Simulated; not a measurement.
# C2H7BSe: single points with varied inputs, part 2 of 2

Gaussian basis; the settings change from run to run. The steps go on from the part before.

## Step 7: B97/def2-TZVPP

Set apart from the defaults: charge +1, multiplicity 2, atoms shaken by 0.08 Å, a point charge of 2.00 e beside it, high accuracy.

The input, in.yaml:

```yaml
crystal:
  periodic: [false, false, false]
  atoms:
    - {symbol: C, position_ang: [-0.074674, 1.262277, -0.797822]}
    - {symbol: B, position_ang: [-0.298147, -0.145938, -0.279221]}
    - {symbol: C, position_ang: [0.280918, -0.573206, 1.253591]}
    - {symbol: Se, position_ang: [-0.918540, -1.527699, -1.297876]}
    - {symbol: H, position_ang: [-0.116948, 1.403551, -1.997200]}
    - {symbol: H, position_ang: [-0.598698, 1.967991, -0.361972]}
    - {symbol: H, position_ang: [1.100933, 1.694829, -0.706076]}
    - {symbol: H, position_ang: [0.134418, 0.320477, 1.808185]}
    - {symbol: H, position_ang: [1.571689, -0.437290, 1.088440]}
    - {symbol: H, position_ang: [-0.119236, -1.433680, 1.687560]}
    - {symbol: H, position_ang: [-1.062186, -2.515657, -0.544574]}
basis:
  gaussian: {orbitals: def2-TZVPP, point_charges: [{charge: 2.00, position_ang: [5.249, -0.118, 0.300]}]}
total_charge: 1
magnetization: {spin_polarized: true, initial_magnetization: 1}
hamiltonian: {xc: {name: B97}}
accuracy: high
```

On the command line:

```
dft run in.yaml --threads 4 --pin off --events-out ev --progress --plain --max-ram 10444MiB
```

Standard output, shortened:

```text
Functional definition: B97
  name "B97"
  cite "Becke, J. Chem. Phys. 107, 8554 (1997) doi:10.1063/1.475007"
[...]
      + integral(e_c_pw_opposite_spin*poly(b97_u_opposite, cos0, cos1, cos2))
4177 factors; integrals over basis functions are off by at most 1.2e-8 eV
[...]
mean field -68195.62352013 eV, -2506.1429397110 hartree, gradient 4.7e-8 eV, S^2 0.755651; 3 other end points of the search recorded, 0 dependent functions left out
reference -68195.62352263 eV, -2506.1429398027 hartree; 29, 28 occupied and 210, 211 virtual orbitals, 4177 factors
Total energy: -68195.62352263 eV, -2506.1429398027 hartree
```

It took 62 s on 4 threads of Arm Neoverse V2, shared host; peak memory 2.4 GiB.

⟨S²⟩ 0.756.

## Step 8: PBE0-DH/def2-TZVPD

Options: atoms shaken by 0.15 Å, a point charge of 1.00 e beside it.

The input, in.yaml:

```yaml
crystal:
  periodic: [false, false, false]
  atoms:
    - {symbol: C, position_ang: [0.159311, 1.321399, -0.975334]}
    - {symbol: B, position_ang: [-0.185006, -0.040952, -0.108475]}
    - {symbol: C, position_ang: [0.436030, -0.582894, 1.327442]}
    - {symbol: Se, position_ang: [-1.294577, -1.486612, -1.225755]}
    - {symbol: H, position_ang: [0.118149, 1.272642, -1.786060]}
    - {symbol: H, position_ang: [-0.798222, 1.803015, -0.546824]}
    - {symbol: H, position_ang: [1.059139, 1.558583, -0.788517]}
    - {symbol: H, position_ang: [0.125385, 0.315429, 1.628216]}
    - {symbol: H, position_ang: [1.462960, -0.923712, 1.070190]}
    - {symbol: H, position_ang: [-0.012464, -1.263662, 1.609184]}
    - {symbol: H, position_ang: [-1.062665, -2.651607, -0.550679]}
basis:
  gaussian: {orbitals: def2-TZVPD, point_charges: [{charge: 1.00, position_ang: [5.891, -0.117, 0.699]}]}
hamiltonian: {xc: {name: PBE0-DH}}
```

Same command.

Standard output, shortened:

```text
Functional definition: PBE0-DH
  name "PBE0-DH"
  cite "Brémond & Adamo, J. Chem. Phys. 135, 024106 (2011) doi:10.1063/1.3604569"
  cite "Perdew, Burke & Ernzerhof, Phys. Rev. Lett. 77, 3865 (1996) doi:10.1103/PhysRevLett.77.3865"
[...]
1587 factors; integrals over basis functions are off by at most 9.0e-4 eV
[...]
mean field -68193.37963114 eV, -2506.0604783114 hartree, gradient 3.9e-6 eV, S^2 0.000000; 0 other end points of the search recorded, 0 dependent functions left out
12 core orbitals not correlated: weight in the atoms' cores, before any rotation towards them, 1.000 or more for the frozen orbitals, at most 0.000 for the correlated occupied ones
reference -68193.37966234 eV, -2506.0604794580 hartree; 17, 17 occupied and 202, 202 virtual orbitals, 1587 factors
second order -23.87055911 eV of doubles, -0.00000000 eV of singles
Total energy: -68196.36348223 eV, -2506.1701328165 hartree
```

Run time: 4.9 s. Hardware: 4 threads of Arm Neoverse V2, shared host; peak memory 0.7 GiB.

## Step 9: PBE0/aug-cc-pVDZ

Options: unrestricted orbitals, atoms shaken by 0.03 Å, D3(BJ) with three-body dispersion.

The input, in.yaml:

```yaml
crystal:
  periodic: [false, false, false]
  atoms:
    - {symbol: C, position_ang: [0.078349, 1.308025, -0.793273]}
    - {symbol: B, position_ang: [-0.152969, -0.143756, -0.250362]}
    - {symbol: C, position_ang: [0.332103, -0.529337, 1.188682]}
    - {symbol: Se, position_ang: [-0.942785, -1.506936, -1.358832]}
    - {symbol: H, position_ang: [-0.178309, 1.432786, -1.914923]}
    - {symbol: H, position_ang: [-0.611297, 1.990576, -0.386756]}
    - {symbol: H, position_ang: [1.062009, 1.617300, -0.692325]}
    - {symbol: H, position_ang: [0.033033, 0.334538, 1.928768]}
    - {symbol: H, position_ang: [1.420689, -0.607322, 1.204993]}
    - {symbol: H, position_ang: [-0.149494, -1.435028, 1.600680]}
    - {symbol: H, position_ang: [-0.947045, -2.554071, -0.511526]}
basis:
  gaussian: {orbitals: aug-cc-pVDZ}
magnetization: {spin_polarized: true, initial_magnetization: 0}
hamiltonian: {xc: {name: PBE0}, dispersion: d3bjatm}
output: {forces: true}
```

Launched as before.

Standard output, shortened:

```text
Functional definition: PBE0
  name "PBE0"
  cite "Adamo & Barone, J. Chem. Phys. 110, 6158 (1999) doi:10.1063/1.478522"
  cite "Perdew, Burke & Ernzerhof, Phys. Rev. Lett. 77, 3865 (1996) doi:10.1103/PhysRevLett.77.3865"
  parent pbe
[...]
1700 factors; integrals over basis functions are off by at most 9.1e-4 eV
[...]
mean field -68202.88547425 eV, -2506.4098116025 hartree, gradient 2.6e-5 eV, S^2 0.000000; 0 other end points of the search recorded, 0 dependent functions left out
[...]
reference -68202.88553861 eV, -2506.4098139677 hartree; 29, 29 occupied and 139, 139 virtual orbitals, 1700 factors
Total energy: -68203.08427048 eV, -2506.4171172293 hartree
Atom 0 at     0.078349     1.308025    -0.793273 Å, force    -2.031016    -1.786533    -3.475704 eV/Å
Atom 1 at    -0.152969    -0.143756    -0.250362 Å, force     0.334785    -0.094280     0.452025 eV/Å
Atom 2 at     0.332103    -0.529337     1.188682 Å, force    -1.417811     1.368914     1.431210 eV/Å
Atom 3 at    -0.942785    -1.506936    -1.358832 Å, force    -0.251219     2.976060    -2.975408 eV/Å
Atom 4 at    -0.178309     1.432786    -1.914923 Å, force     0.509118    -0.446348     1.317326 eV/Å
Atom 5 at    -0.611297     1.990576    -0.386756 Å, force    -0.895166     1.228135     1.290642 eV/Å
Atom 6 at     1.062009     1.617300    -0.692325 Å, force     2.271828     0.905691     0.582957 eV/Å
Atom 7 at     0.033033     0.334538     1.928768 Å, force     0.693777    -1.323944    -1.199361 eV/Å
Atom 8 at     1.420689    -0.607322     1.204993 Å, force     0.284229    -0.089969     0.141217 eV/Å
Atom 9 at    -0.149494    -1.435028     1.600680 Å, force     0.418201     0.072222    -0.125220 eV/Å
Atom 10 at    -0.947045    -2.554071    -0.511526 Å, force     0.083275    -2.809947     2.560316 eV/Å
Dipole moment:     0.087251     0.053806     0.200240 e Å
```

Wall time 5 s (4 threads of Arm Neoverse V2, shared host); peak memory 0.66 GiB.

Largest force 4.404 eV/Å, dipole 1.08 D, ⟨S²⟩ 0.000.

## Step 10: RPA/def2-TZVPD

Set apart from the defaults: atoms shaken by 0.03 Å, correlated electrons set to all, the search for lower states set to off.

The input, in.yaml:

```yaml
crystal:
  periodic: [false, false, false]
  atoms:
    - {symbol: C, position_ang: [0.075212, 1.302720, -0.827151]}
    - {symbol: B, position_ang: [-0.123745, -0.104869, -0.294766]}
    - {symbol: C, position_ang: [0.367468, -0.512647, 1.210979]}
    - {symbol: Se, position_ang: [-1.009642, -1.460496, -1.412214]}
    - {symbol: H, position_ang: [-0.201563, 1.316323, -1.943470]}
    - {symbol: H, position_ang: [-0.604673, 1.989411, -0.312458]}
    - {symbol: H, position_ang: [1.053094, 1.661595, -0.676501]}
    - {symbol: H, position_ang: [0.080789, 0.357122, 1.929315]}
    - {symbol: H, position_ang: [1.487904, -0.632281, 1.202695]}
    - {symbol: H, position_ang: [-0.087514, -1.409295, 1.614281]}
    - {symbol: H, position_ang: [-0.997816, -2.611564, -0.492681]}
basis:
  gaussian: {orbitals: def2-TZVPD}
hamiltonian: {xc: {name: r2SCAN}}
correlation: {method: rpa, electrons: all}
scf: {lower_state_search: off}
```

Launched as before.

Standard output, shortened:

```text
Functional definition: r2SCAN
  name "r2SCAN"
  cite "Furness, Kaplan, Ning, Perdew & Sun, J. Phys. Chem. Lett. 11, 8208 (2020) doi:10.1021/acs.jpclett.0c02405"
  cite "Furness, Kaplan, Ning, Perdew & Sun, J. Phys. Chem. Lett. 11, 9248 (2020) doi:10.1021/acs.jpclett.0c03077"
  parent r2scan
[...]
1592 factors; integrals over basis functions are off by at most 1.0e-3 eV
[...]
mean field -68213.91578515 eV, -2506.8151680513 hartree, gradient 4.4e-6 eV, S^2 0.000000; 0 other end points of the search recorded, 0 dependent functions left out
reference -68147.48748718 eV, -2504.3739731279 hartree; 29, 29 occupied and 202, 202 virtual orbitals, 1592 factors
Total energy: -68183.72532140 eV, -2505.7056889726 hartree
Checks for a lower state left out: stability, starts, cluster_reference, orbital_swaps, neighbouring_geometries, increment
```

Run time: 6.5 s. Hardware: 4 threads of Arm Neoverse V2, shared host; peak memory 0.72 GiB.

## Step 11: All runs side by side

```
             level  charge  multiplicity               geometry  functions  energy (eV)   time
       MP2/pcseg-2       0             1  relaxed, point charge        231   -68167.397  6.5 s
wPBEh/x2c-TZVPPall      -1             2                relaxed        239   -68975.943   12 s
 revPBE/def2-mTZVP       0             3                 shaken        114   -68204.471  4.4 s
   RPA/aug-cc-pVDZ       0             1                relaxed        168   -68170.353  3.8 s
CAM-B3LYP/def2-SVP       0             1                relaxed        109   -68206.839  1.4 s
    B97/def2-TZVPP       1             2   shaken, point charge        239   -68195.624   62 s
PBE0-DH/def2-TZVPD       0             1   shaken, point charge        231   -68196.363  4.9 s
  PBE0/aug-cc-pVDZ       0             1                 shaken        168   -68203.084    5 s
    RPA/def2-TZVPD       0             1                 shaken        231   -68183.725  6.5 s
```

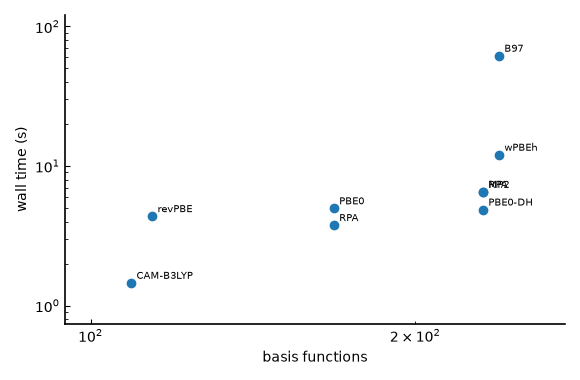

Wall time against the number of basis functions (shared host).

## Step 12: Results

What follows sums up all 2 parts.

| quantity | value |
| --- | --- |
| runs | 9 |
| quickest | CAM-B3LYP/def2-SVP, 1.4 s |
| slowest | B97/def2-TZVPP, 62 s |
| spread of total energies, same state and geometry | 36.5 eV |

What this shows: B97/def2-TZVPP took 42 times as long as CAM-B3LYP/def2-SVP. The jobs differ in tasks and options as well as level. Total energies at one charge and spin differ by 36 eV between levels, so only differences within one level mean anything. At the PBE0-D4/def2-TZVP geometry and in the same state, runs without warnings or point charges leave forces up to 0.27 eV/Å (CAM-B3LYP/def2-SVP), against 4.4 eV/Å where the atoms were moved.
